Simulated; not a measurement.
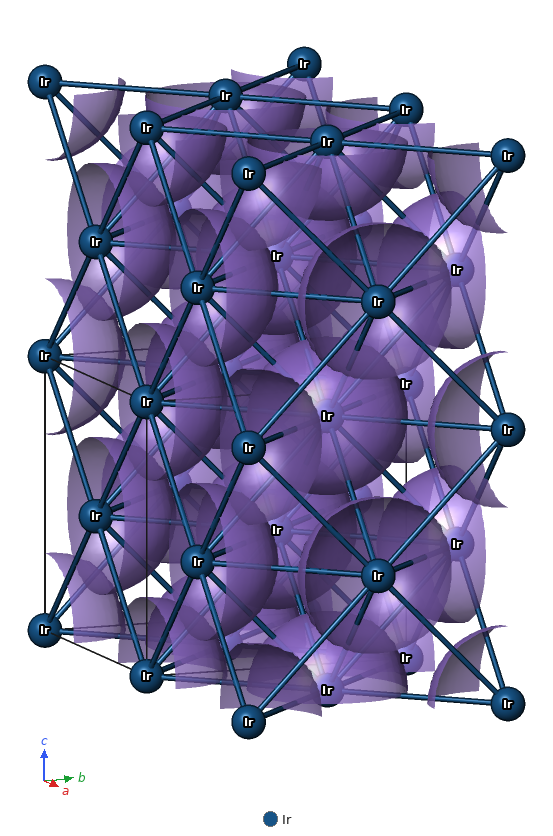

*Ir. Isosurface of the valence charge density (pseudo) at 0.6 e/Å³ (purple), seen slightly off an axis. Sticks mark near contacts.*

Space group Fm-3m; computed pressure about 11 GPa in this cell; computed without spin polarisation.

The calculation used DFT, PBE, PAW with the program's default frozen-core files, scalar-relativistic.

The density is the valence pseudo-density of a PAW calculation; it isn't the true density close to the nuclei.

The calculation's input:

```
crystal:
  lattice:
    - [0.0, 1.9156, 1.9156]
    - [1.9156, 0.0, 1.9156]
    - [1.9156, 1.9156, 0.0]
  atoms:
    - { symbol: Ir, position: [0.0, 0.0, 0.0] }
kpoints:
  mp_grid: { grid: [15, 15, 15] }
scf:
  occupations: { method: fermi_dirac, width: 0.03 }
  lower_state_search: "off"
hamiltonian:
  xc: pbe
  pseudopotentials: { kind: paw }
output:
  forces: true
  stress: true
  eigenvalues: true
  populations: true
  dos: { projected: true, de: 0.1, e_range: [-8, 5] }
  write_density: true
  write_potential: true
  elf: true
  volumetric_format: npy
```

Launched as:

```sh
dft run input.yaml --threads 1 --pin off --max-ram 3072MiB --backend cpu --events-out ev --progress --plain --runs-dir out
```

Below, planes, directions and counts refer to the conventional cell (a = 3.83 Å, b = 3.83 Å, c = 3.83 Å, α = 90.00°, β = 90.00°, γ = 90.00°).

> Which contacts does the surface bridge?

At this value the density breaks into separate islands; it holds about 80 % of the electrons treated as valence (semicore included). It bridges none of the near contacts. It is pinched off along the shortest Ir–Ir (2.71 Å) contacts. On the grid the lowest density along these lines, outside the cores, is 0.45 e/Å³ (Ir–Ir, 2.71 Å).

> Metal or insulator at this level of theory?

It is metallic or semimetallic at this level of theory: no gap opens.

Time and hardware: the run behind this needed 2 s of wall time on one thread of Arm Neoverse V1, with a peak memory of 0.27 GiB. The host was shared, so the time is rough. The program was a development build.
